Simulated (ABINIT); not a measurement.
GaGe3: positron calculation (part 1 of 2)

System: GaGe3 (Pm-3m, 4 atoms in the cell).
Method: Kohn-Sham DFT of a periodic cell, LDA, JTH PAW LDA v2.0, no spin polarisation (ABINIT 10.8.3).

The structure derives from a Materials Project entry.

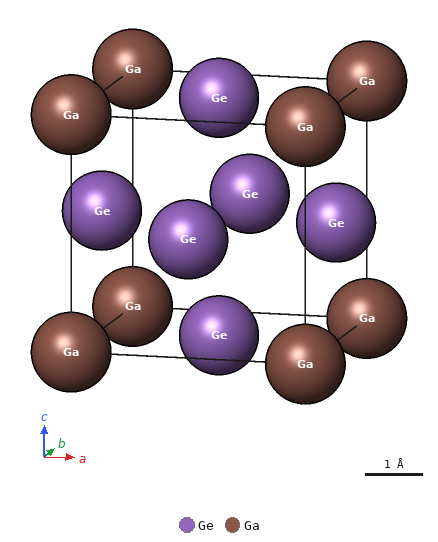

The input geometry (spheres-only view of the cell of the calculation, seen slightly off an axis). An atom can appear more than once, as a periodic image.

The input
```
# Datasets
ndtset 2

# Pseudopotentials
pp_dirpath "./"
pseudos "Ge.LDA_PW-JTH.xml, Ga.LDA_PW-JTH.xml"

# Structure
structure "poscar:POSCAR"
natom 4

# Plane-wave basis
ecut 598.650497 eV
pawecutdg 44.0

# Exchange and correlation
ixc 7

# SCF cycle
nstep 80

# Output
iomode 3
prteig 0
prtebands 0
prtwf 0

# Dataset 1: electrons
kptopt1 1
ngkpt1 4 4 4
nshiftk1 1
shiftk1 0.0 0.0 0.0
nband1 33
occopt1 3
tsmear1 0.00183747
tolvrs1 1.0e-10
prtden1 1

# Dataset 2: positron in the electrons' density
positron2 1
ixcpositron2 1
getden2 1
kptopt2 0
nkpt2 1
kpt2 0.0 0.0 0.0
nband2 1
occopt2 2
occ2 1.0
posocc2 1.0
toldfe2 1.0e-7
nline2 10
nnsclo2 2
optforces2 0
optstress2 0
prtden2 0
```

File POSCAR
```
GaGe3
1.0
    4.2784660000      0.0000000000      0.0000000000
    0.0000000000      4.2784660000      0.0000000000
    0.0000000000      0.0000000000      4.2784660000
Ge Ga
3 1
Direct
    0.5000000000      0.5000000000      0.0000000000  Ge
    0.5000000000      0.0000000000      0.5000000000  Ge
    0.0000000000      0.5000000000      0.5000000000  Ge
    0.0000000000      0.0000000000      0.0000000000  Ga
```

Machine: 1 thread of AMD EPYC (Zen 3), 16 GiB of memory available, shared host.

Command:
```bash
abinit run.abi > log 2>&1
```

Log
```
.Version 10.8.3 of ABINIT
 DATASET    1 : space group Pm -3 m (#221); Bravais cP (primitive cubic)
================================================================================
 Values of the parameters that define the memory need for DATASET  1.
     intxc =       0    ionmov =       0      iscf =      17    lmnmax =      18
     lnmax =       6     mgfft =      36  mpssoang =       3    mqgrid =    3001
     natom =       4  nloc_mem =       2    nspden =       1   nspinor =       1
    nsppol =       1      nsym =      48    n1xccc =       1    ntypat =       2
    occopt =       3   xclevel =       1
       mpw =        2624          nfft =       46656          nkpt =          10
 PAW method is used; the additional fine FFT grid is defined by:
   mgfftf=        50    nfftf =    125000
================================================================================
================================================================================

 DATASET    2 : space group Pm -3 m (#221); Bravais cP (primitive cubic)
================================================================================
 Values of the parameters that define the memory need for DATASET  2.
     intxc =       0    ionmov =       0      iscf =      17    lmnmax =      18
     lnmax =       6     mgfft =      36  mpssoang =       3    mqgrid =    3001
     natom =       4  nloc_mem =       2    nspden =       1   nspinor =       1
    nsppol =       1      nsym =      48    n1xccc =       1    ntypat =       2
    occopt =       2   xclevel =       1
       mpw =        1277          nfft =       46656          nkpt =           1
 PAW method is used; the additional fine FFT grid is defined by:
   mgfftf=        50    nfftf =    125000
================================================================================
================================================================================

--------------------------------------------------------------------------------
------------- Echo of variables that govern the present computation ------------
--------------------------------------------------------------------------------
 -outvars: echo values of preprocessed input variables --------
            acell      1.0000000000E+00  1.0000000000E+00  1.0000000000E+00 Bohr
              amu      7.26100000E+01  6.97230000E+01
             ecut      2.20000000E+01 Hartree
           getden1          0
           getden2          1
              ixc           7
           jdtset        1    2
           kptopt1          1
           kptopt2          0
         kptrlatt        4    0    0      0    4    0      0    0    4
          kptrlen1     3.23405159E+01
          kptrlen2     3.00000000E+01
            natom           4
            nband1         33
            nband2          1
           ndtset           2
            ngfft          36      36      36
          ngfftdg          50      50      50
             nkpt1         10
             nkpt2          1
            nline1          4
            nline2         10
           nnsclo1          0
           nnsclo2          2
            nstep          80
             nsym          48
           ntypat           2
           occopt1          3
           occopt2          2
        optforces1          2
        optforces2          0
        optstress1          1
        optstress2          0
        pawecutdg      4.40000000E+01 Hartree
         positron1          0
         positron2          1
           prtden1          1
           prtden2          0
        prtebands           0
           prteig           0
            prtwf           0
            rprim      8.0851289790E+00  0.0000000000E+00  0.0000000000E+00
                       0.0000000000E+00  8.0851289790E+00  0.0000000000E+00
                       0.0000000000E+00  0.0000000000E+00  8.0851289790E+00
           shiftk1     0.00000000E+00  0.00000000E+00  0.00000000E+00
           shiftk2     5.00000000E-01  5.00000000E-01  5.00000000E-01
          spgroup         221
           toldfe1     0.00000000E+00 Hartree
           toldfe2     1.00000000E-07 Hartree
           tolvrs1     1.00000000E-10
           tolvrs2     0.00000000E+00
           tsmear1     1.83747000E-03 Hartree
           tsmear2     1.00000000E-02 Hartree
            typat      1  1  1  2
           useylm           1
           xangst      2.1392330000E+00  2.1392330000E+00  0.0000000000E+00
                       2.1392330000E+00  0.0000000000E+00  2.1392330000E+00
                       0.0000000000E+00  2.1392330000E+00  2.1392330000E+00
                       0.0000000000E+00  0.0000000000E+00  0.0000000000E+00
            xcart      4.0425644895E+00  4.0425644895E+00  0.0000000000E+00
                       4.0425644895E+00  0.0000000000E+00  4.0425644895E+00
                       0.0000000000E+00  4.0425644895E+00  4.0425644895E+00
                       0.0000000000E+00  0.0000000000E+00  0.0000000000E+00
             xred      5.0000000000E-01  5.0000000000E-01  0.0000000000E+00
                       5.0000000000E-01  0.0000000000E+00  5.0000000000E-01
                       0.0000000000E+00  5.0000000000E-01  5.0000000000E-01
                       0.0000000000E+00  0.0000000000E+00  0.0000000000E+00
            znucl       32.00000   31.00000

================================================================================

 chkinp: Checking input parameters for consistency, jdtset=   1.

 chkinp: Checking input parameters for consistency, jdtset=   2.

================================================================================
== DATASET  1 ==================================================================

--- !DatasetInfo
iteration_state: {dtset: 1, }
dimensions: {natom: 4, nkpt: 10, mband: 33, nsppol: 1, nspinor: 1, nspden: 1, mpw: 2624, }
cutoff_energies: {ecut:  22.0, pawecutdg:  44.0, }
electrons: {nelect:   5.50000000E+01, charge:   0.00000000E+00, occopt:   3.00000000E+00, tsmear:   1.83747000E-03, }
meta: {optdriver: 0, ionmov: 0, optcell: 0, iscf: 17, paral_kgb: 0, }
...

 Exchange-correlation functional for the present dataset will be:
  LDA: Perdew-Wang 92 LSD fit to Ceperley-Alder data - ixc=7
  J.P.Perdew and Y.Wang, PRB 45, 13244 (1992)

 Real(R)+Recip(G) space primitive vectors, cartesian coordinates (Bohr,Bohr^-1):
 R(1)=  8.0851290  0.0000000  0.0000000  G(1)=  0.1236839  0.0000000  0.0000000
 R(2)=  0.0000000  8.0851290  0.0000000  G(2)=  0.0000000  0.1236839  0.0000000
 R(3)=  0.0000000  0.0000000  8.0851290  G(3)=  0.0000000  0.0000000  0.1236839
 Unit cell volume ucvol=  5.2851931E+02 bohr^3
 Angles (23,13,12)=  9.00000000E+01  9.00000000E+01  9.00000000E+01 degrees

 Coarse grid specifications (used for wave-functions):

 getcut: wavevector=  0.0000  0.0000  0.0000  ngfft=  36  36  36
         ecut(hartree)=     22.000   => boxcut(ratio)=   2.10882

 Fine grid specifications (used for densities):

 getcut: wavevector=  0.0000  0.0000  0.0000  ngfft=  50  50  50
         ecut(hartree)=     44.000   => boxcut(ratio)=   2.07105

--- Pseudopotential description ------------------------------------------------
- pspini: atom type   1  psp file is ./Ge.LDA_PW-JTH.xml
 Pseudopotential format is: paw10
 basis_size (lnmax)=  6 (lmn_size= 18), orbitals=   0   0   1   1   2   2
 Spheres core radius: rc_sph= 2.30476891
 Shapefunction is SIN type: shapef(r)=[sin(pi*r/rshp)/(pi*r/rshp)]**2
 Radius for shape functions =  1.99988291
 Compensation charge density is not taken into account in XC energy/potential

- pspini: atom type   2  psp file is ./Ga.LDA_PW-JTH.xml
 Pseudopotential format is: paw10
 basis_size (lnmax)=  6 (lmn_size= 18), orbitals=   0   0   1   1   2   2
 Spheres core radius: rc_sph= 2.10359248
 Shapefunction is BESSEL type: shapef(r,l)=aa(1,l)*jl(q(1,l)*r)+aa(2,l)*jl(q(2,l)*r)
 Radius for shape functions =  1.80829011
 Compensation charge density is not taken into account in XC energy/potential

   4.42588313E+03                                ecore*ucvol(ha*bohr**3)
--------------------------------------------------------------------------------

================================================================================

--- !BeginCycle
iteration_state: {dtset: 1, }
solver: {iscf: 17, nstep: 80, nline: 4, wfoptalg: 10, }
tolerances: {tolvrs: 1.00E-10, }
...

     iter   Etot(hartree)      deltaE(h)  residm     nres2
 ETOT  1  -364.93011893905    -3.649E+02 1.706E+00 2.551E+00
 ETOT  2  -366.73438437571    -1.804E+00 5.618E-01 3.661E-01
 ETOT  3  -366.72963629268     4.748E-03 9.918E-02 8.871E-02
 ETOT  4  -366.72965304238    -1.675E-05 1.306E-01 2.278E-02
 ETOT  5  -366.72942550715     2.275E-04 6.134E-02 2.079E-03
 ETOT  6  -366.72941698945     8.518E-06 1.099E-02 1.689E-04
 ETOT  7  -366.72941657696     4.125E-07 3.239E-03 3.699E-05
 ETOT  8  -366.72941615786     4.191E-07 3.137E-03 3.205E-06
 ETOT  9  -366.72941618410    -2.624E-08 7.050E-04 2.387E-07
 ETOT 10  -366.72941618453    -4.251E-10 4.741E-04 1.559E-08
 ETOT 11  -366.72941618447     5.906E-11 3.465E-04 7.345E-10
 ETOT 12  -366.72941618447    -6.537E-12 1.118E-04 3.733E-11

 At SCF step   12       nres2   =  3.73E-11 < tolvrs=  1.00E-10 =>converged.

 Cartesian components of stress tensor (hartree/bohr^3)
  sigma(1 1)=  1.89354545E-04  sigma(3 2)=  0.00000000E+00
  sigma(2 2)=  1.89354545E-04  sigma(3 1)=  0.00000000E+00
  sigma(3 3)=  1.89354545E-04  sigma(2 1)=  0.00000000E+00

--- !ResultsGS
iteration_state: {dtset: 1, }
comment   : Summary of ground state results
lattice_vectors:
- [  8.0851290,   0.0000000,   0.0000000, ]
- [  0.0000000,   8.0851290,   0.0000000, ]
- [  0.0000000,   0.0000000,   8.0851290, ]
lattice_lengths: [   8.08513,    8.08513,    8.08513, ]
lattice_angles: [ 90.000,  90.000,  90.000, ] # degrees, (23, 13, 12)
lattice_volume:   5.2851931E+02
convergence: {deltae: -6.537E-12, res2:  3.733E-11, residm:  1.118E-04, diffor: null, }
etotal    :  -3.66729416E+02
entropy   :   0.00000000E+00
fermie    :   2.79952585E-01
cartesian_stress_tensor: # hartree/bohr^3
- [  1.89354545E-04,   0.00000000E+00,   0.00000000E+00, ]
- [  0.00000000E+00,   1.89354545E-04,   0.00000000E+00, ]
- [  0.00000000E+00,   0.00000000E+00,   1.89354545E-04, ]
pressure_GPa:  -5.5710E+00
xred      :
- [  5.0000E-01,   5.0000E-01,   0.0000E+00, Ge]
- [  5.0000E-01,   0.0000E+00,   5.0000E-01, Ge]
- [  0.0000E+00,   5.0000E-01,   5.0000E-01, Ge]
- [  0.0000E+00,   0.0000E+00,   0.0000E+00, Ga]
cartesian_forces: # hartree/bohr
- [ -0.00000000E+00,  -0.00000000E+00,  -0.00000000E+00, ]
- [ -0.00000000E+00,  -0.00000000E+00,  -0.00000000E+00, ]
- [ -0.00000000E+00,  -0.00000000E+00,  -0.00000000E+00, ]
- [ -0.00000000E+00,  -0.00000000E+00,  -0.00000000E+00, ]
force_length_stats: {min:   0.00000000E+00, max:   0.00000000E+00, mean:   0.00000000E+00, }
...

 Integrated electronic density in atomic spheres:
 ------------------------------------------------
 Atom  Sphere_radius  Integrated_density
    1        2.30477         12.15988115
    2        2.30477         12.15988115
    3        2.30477         12.15988115
    4        2.10359         10.98460025

================================================================================

 ----iterations are completed or convergence reached----

 Mean square residual over all n,k,spin=   82.537E-08; max=  11.180E-05
 reduced coordinates (array xred) for    4 atoms
       0.500000000000      0.500000000000      0.000000000000
       0.500000000000      0.000000000000      0.500000000000
       0.000000000000      0.500000000000      0.500000000000
       0.000000000000      0.000000000000      0.000000000000
 rms dE/dt=  0.0000E+00; max dE/dt=  0.0000E+00; dE/dt below (all hartree)
    1       0.000000000000      0.000000000000      0.000000000000
    2       0.000000000000      0.000000000000      0.000000000000
    3       0.000000000000      0.000000000000      0.000000000000
    4       0.000000000000      0.000000000000      0.000000000000

 cartesian coordinates (angstrom) at end:
    1      2.13923300000000     2.13923300000000     0.00000000000000
    2      2.13923300000000     0.00000000000000     2.13923300000000
    3      0.00000000000000     2.13923300000000     2.13923300000000
    4      0.00000000000000     0.00000000000000     0.00000000000000

 cartesian forces (hartree/bohr) at end:
    1     -0.00000000000000    -0.00000000000000    -0.00000000000000
    2     -0.00000000000000    -0.00000000000000    -0.00000000000000
    3     -0.00000000000000    -0.00000000000000    -0.00000000000000
    4     -0.00000000000000    -0.00000000000000    -0.00000000000000
 frms,max,avg= 0.0000000E+00 0.0000000E+00   0.000E+00  0.000E+00  0.000E+00 h/b
```
